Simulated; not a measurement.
Geometry relaxation, with input and output: HF

HF, computed with RKS PBE0-D4/def2-TZVP.

Figures and captions count atoms from 1; the log counts them from 0 in places.

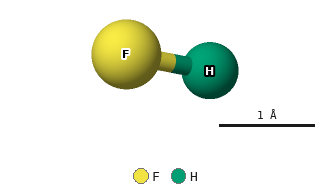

*The structure as given in the input (ball-and-stick view, seen at an oblique angle).*

### The input
```yaml
crystal:
  periodic: [false, false, false]
  atoms:
    - {symbol: F, position_ang: [1.270259, 1.451300, 0.524892]}
    - {symbol: H, position_ang: [0.485068, 1.742407, 1.144918]}
basis:
  gaussian: {orbitals: def2-TZVP}
hamiltonian: {xc: pbe0, dispersion: d4}
relax: {f_tol: 0.005, max_steps: 200}
```

Launched with:
```bash
dft run in.yaml --threads 8 --pin off --events-out ev --progress --plain --max-ram 19148MiB
```

### Output
```
Functional definition: PBE0
  name "PBE0"
  cite "Adamo & Barone, J. Chem. Phys. 110, 6158 (1999) doi:10.1063/1.478522"
  cite "Perdew, Burke & Ernzerhof, Phys. Rev. Lett. 77, 3865 (1996) doi:10.1103/PhysRevLett.77.3865"
  parent pbe
  parameter a = 0.25
  parameter kappa = 0.804
  parameter beta = 0.06672455060314922
  exchange = (1 - a)*pbe_x(kappa = kappa, mu = beta*pi^2/3) + a*exact_x
  correlation = pbe_c(beta = beta)
200 factors; their error is unknown
mean field evaluation 1: about -2729.9900 eV, gradient 3.1e1 eV
mean field evaluation 2: about -2728.0540 eV, gradient 5.0e1 eV
mean field evaluation 4: about -2731.4478 eV, gradient 2.0e-1 eV
mean field evaluation 8: about -2731.4606 eV, gradient 2.1e-3 eV
mean field -2731.46056350 eV, -100.3793242581 hartree, gradient 6.0e-6 eV, S^2 0.000000; 0 other end points of the search recorded, 0 dependent functions left out
the calculation of the forces begins
reference -2731.46057291 eV, -100.3793246041 hartree; 5, 5 occupied and 32, 32 virtual orbitals, 200 factors
relax step   1: F+E_penalty+E_count = -2731.46211775 eV  Δ(F+E_penalty+E_count) = +0.000e0 eV  max|allowed force component| = 3.657e0 eV/Å  Δτ_max = 0.0000 Å  (21 SCF iters, accepted)
these checks for a lower state are left out or cut short: starts, cluster_reference, orbital_swaps, neighbouring_geometries, increment
200 factors; their error is unknown
mean field evaluation 16: about -2731.7727 eV, gradient 1.9e-1 eV
mean field -2731.77278849 eV, -100.3907983147 hartree, gradient 2.7e-5 eV, S^2 0.000000; 0 other end points of the search recorded, 0 dependent functions left out
the calculation of the forces begins
reference -2731.77279737 eV, -100.3907986413 hartree; 5, 5 occupied and 32, 32 virtual orbitals, 200 factors
relax step   2: F+E_penalty+E_count = -2731.77431227 eV  Δ(F+E_penalty+E_count) = -3.122e-1 eV  max|allowed force component| = 1.307e0 eV/Å  Δτ_max = 0.0449 Å  (24 SCF iters, accepted)
these checks for a lower state are left out or cut short: starts, cluster_reference, orbital_swaps, neighbouring_geometries, increment
200 factors; their error is unknown
mean field -2731.80123797 eV, -100.3918438141 hartree, gradient 2.5e-5 eV, S^2 0.000000; 0 other end points of the search recorded, 0 dependent functions left out
the calculation of the forces begins
reference -2731.80124647 eV, -100.3918441263 hartree; 5, 5 occupied and 32, 32 virtual orbitals, 200 factors
relax step   3: F+E_penalty+E_count = -2731.80275255 eV  Δ(F+E_penalty+E_count) = -2.844e-2 eV  max|allowed force component| = 1.765e-1 eV/Å  Δτ_max = 0.0141 Å  (24 SCF iters, accepted)
these checks for a lower state are left out or cut short: starts, cluster_reference, orbital_swaps, neighbouring_geometries, increment
200 factors; their error is unknown
mean field evaluation 32: about -2731.8016 eV, gradient 1.9e-1 eV
mean field -2731.80162273 eV, -100.3918579535 hartree, gradient 2.5e-5 eV, S^2 0.000000; 0 other end points of the search recorded, 0 dependent functions left out
the calculation of the forces begins
reference -2731.80163114 eV, -100.3918582627 hartree; 5, 5 occupied and 32, 32 virtual orbitals, 200 factors
relax step   4: F+E_penalty+E_count = -2731.80313550 eV  Δ(F+E_penalty+E_count) = -3.829e-4 eV  max|allowed force component| = 7.350e-2 eV/Å  Δτ_max = 0.0028 Å  (25 SCF iters, accepted)
these checks for a lower state are left out or cut short: starts, cluster_reference, orbital_swaps, neighbouring_geometries, increment
200 factors; their error is unknown
mean field -2731.80169996 eV, -100.3918607918 hartree, gradient 2.5e-5 eV, S^2 0.000000; 0 other end points of the search recorded, 0 dependent functions left out
the calculation of the forces begins
reference -2731.80170840 eV, -100.3918611019 hartree; 5, 5 occupied and 32, 32 virtual orbitals, 200 factors
relax step   5: F+E_penalty+E_count = -2731.80321326 eV  Δ(F+E_penalty+E_count) = -7.776e-5 eV  max|allowed force component| = 5.689e-4 eV/Å  Δτ_max = 0.0008 Å  (25 SCF iters, accepted)
200 factors; their error is unknown
mean field evaluation 64: about -2731.8017 eV, gradient 6.9e-6 eV
```

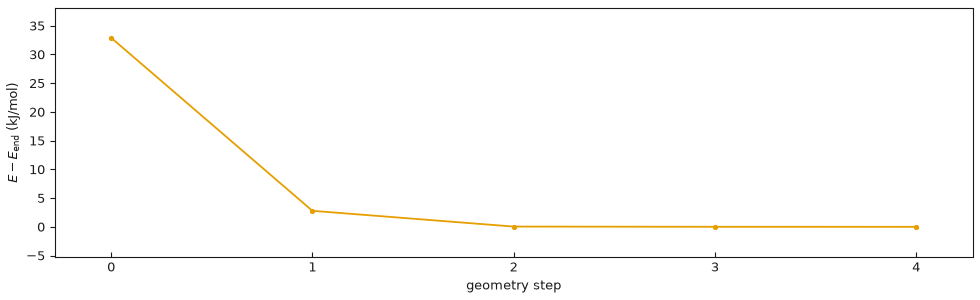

*Progress of the relaxation, step by step (the first geometry is step 0 here and step 1 in the log).*

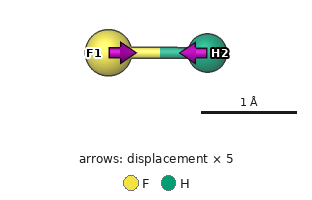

*The starting structure with the displacements as pink arrows, magnified 5 times (ball-and-stick view, seen at a tilt). The two geometries are laid on each other by the best rigid fit.*

The largest moves after the best rigid fit, 0.061 Å, are those of F1 and H2. By element the largest moves are H 0.061 Å, F 0.061 Å. Distances before and after: F1–H2 1.042 → 0.920 Å. Over 4 geometry steps the energy falls by 32.9 kJ/mol. Largest force component: 3.7 eV/Å at the start, 0.00057 eV/Å at the end. (Atoms are counted from 1 in the order of the input.)

```
mean field -2731.80169996 eV, -100.3918607918 hartree, gradient 2.5e-5 eV, S^2 0.000000; 1 other end points of the search recorded, 0 dependent functions left out
the calculation of the forces begins
reference -2731.80170840 eV, -100.3918611019 hartree; 5, 5 occupied and 32, 32 virtual orbitals, 200 factors
Total energy: -2731.80322169 eV, -100.3919167145 hartree
Atom 0 at     1.224328     1.468329     0.561162 Å, force    -0.000569     0.000211     0.000449 eV/Å
Atom 1 at     0.530999     1.725378     1.108648 Å, force     0.000569    -0.000211    -0.000449 eV/Å
Dipole moment:    -0.302050     0.111984     0.238514 e Å
```

### Trajectory as extended XYZ (Å, eV, eV/Å), 5 frames, from step=1 to step=5
```
2
Properties=species:S:1:pos:R:3:forces:R:3 step=1 energy=-2731.46212
F     1.2703    1.4513    0.5249   -3.6573   1.3559   2.8880
H     0.4851    1.7424    1.1449    3.6573  -1.3559  -2.8880
2
Properties=species:S:1:pos:R:3:forces:R:3 step=2 energy=-2731.77431
F     1.2364    1.4639    0.5516   -1.3075   0.4847   1.0325
H     0.5189    1.7299    1.1182    1.3075  -0.4847  -1.0325
2
Properties=species:S:1:pos:R:3:forces:R:3 step=3 energy=-2731.80275
F     1.2258    1.4678    0.5600   -0.1765   0.0655   0.1394
H     0.5295    1.7259    1.1098    0.1765  -0.0655  -0.1394
2
Properties=species:S:1:pos:R:3:forces:R:3 step=4 energy=-2731.80314
F     1.2237    1.4686    0.5616    0.0735  -0.0273  -0.0580
H     0.5316    1.7252    1.1082   -0.0735   0.0273   0.0580
2
Properties=species:S:1:pos:R:3:forces:R:3 step=5 energy=-2731.80321
F     1.2243    1.4683    0.5612   -0.0006   0.0002   0.0004
H     0.5310    1.7254    1.1086    0.0006  -0.0002  -0.0004
```

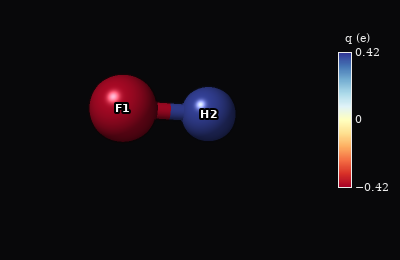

*Mulliken charges, as the colour of each atom (ball-and-stick view, seen at a tilt; atoms are numbered from 1 in the order of the input).*

By element: F −0.40 and H +0.40 e.

### Results in brief

| quantity | value |
| --- | --- |
| outcome | converged |
| total energy | −2731.8032 eV |
| mean-field energy | −2731.8017 eV |
| dispersion energy | −0.0015 eV |
| SCF solution under orbital rotations | stable |
| largest force (length of the vector) at the end | 0.001 eV/Å |
| dipole moment | 1.93 D |
| hardware | 8 threads of Arm Neoverse V1, 23 GiB of memory available, shared host |
| peak memory | 0.61 GiB |

Run time: the PBE0-D4/def2-TZVP relaxation behind this (2 atoms in its input) took 0.5 s of wall time on 8 threads of Arm Neoverse V1. The machine was shared, and the program was a development build.
